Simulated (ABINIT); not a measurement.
System: Ir, space group Fm-3m (No. 225).

Input of the run:
```
# Datasets: one volume each
ndtset 7
scalecart1 3*0.9795861087
scalecart2 3*0.9864848297
scalecart3 3*0.9932883884
scalecart4 3*1.0000000000
scalecart5 3*1.0066227096
scalecart6 3*1.0131594038
scalecart7 3*1.0196128224

# Pseudopotentials
pp_dirpath "./"
pseudos "Ir.GGA_PBE-dft.xml"

# Structure
acell 3*1.0
rprim
     0.0000000000     3.6199593643     3.6199593643
     3.6199593643     0.0000000000     3.6199593643
     3.6199593643     3.6199593643     0.0000000000
ntypat 1
znucl 77
natom 1
typat 1
xred
     0.0000000000     0.0000000000     0.0000000000

# Plane-wave basis
ecut 18.0
pawecutdg 36.0
pawovlp 30

# k points
kptopt 1
ngkpt 10 10 10
nshiftk 1
shiftk 0.0 0.0 0.0

# Exchange and correlation
ixc -497498
usekden 1
pawxcdev 0

# Bands and occupations
nband 13
occopt 3
tsmear 0.00183747

# SCF cycle
nstep 100
tolvrs 1.0e-7

# Output
iomode 3
prtwf 0
prtden 0
prteig 0
prtebands 0
```

Launched with:
```bash
mpirun --bind-to none -np 4 abinit run.abi > log 2>&1
```

Computed with ABINIT 10.8.3: plane-wave DFT, no spin polarisation; energies at scaled volumes of the given cell, shape and fractions fixed, counted from the fit's minimum, third-order Birch-Murnaghan fit. Level: r2SCAN.

k mesh 10×10×10; occupations Fermi–Dirac; smearing width 0.05 eV; potentials unnamed-code PAW PBE default generated set, frozen core; wave cutoff 489.8 eV; program settings ecut fine grid 979.61 eV.

Predict the energy and pressure against volume. The volume takes the values 13.22, 13.50, 13.78, 14.06, 14.34, 14.62, 14.90 Å³/atom.

A third-order Birch–Murnaghan fit gives V0 = 14.20 Å³/atom, B0 = 378 GPa and B′ = 5.0. The energy is 93.69 meV/atom at volume 13.22 Å³/atom and 36.98 meV/atom at 14.90 Å³/atom; the lowest computed point is at volume 14.34 Å³/atom (1.54 meV/atom), in a single well. The pressure falls from 32.53 GPa at volume 13.22 Å³/atom to −16.26 GPa at 14.90 Å³/atom, and changes sign near 14.20 Å³/atom.

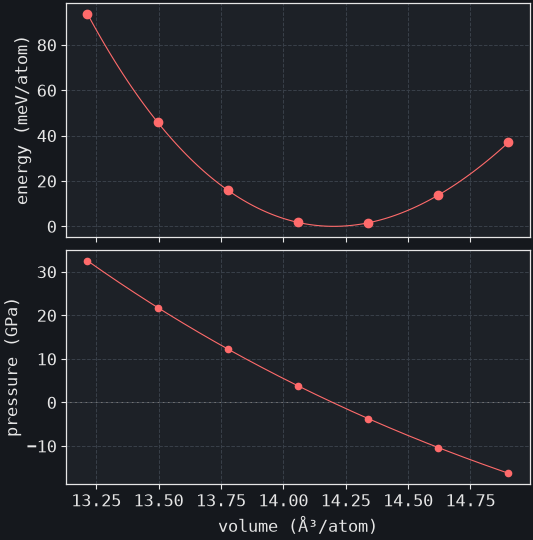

Caveats: pressures at fixed basis lie under the slope of the energies.

Timing: the r2SCAN equation of state behind this took 2.5 min on 4 MPI ranks of Arm Neoverse V2. The host was shared with other jobs.
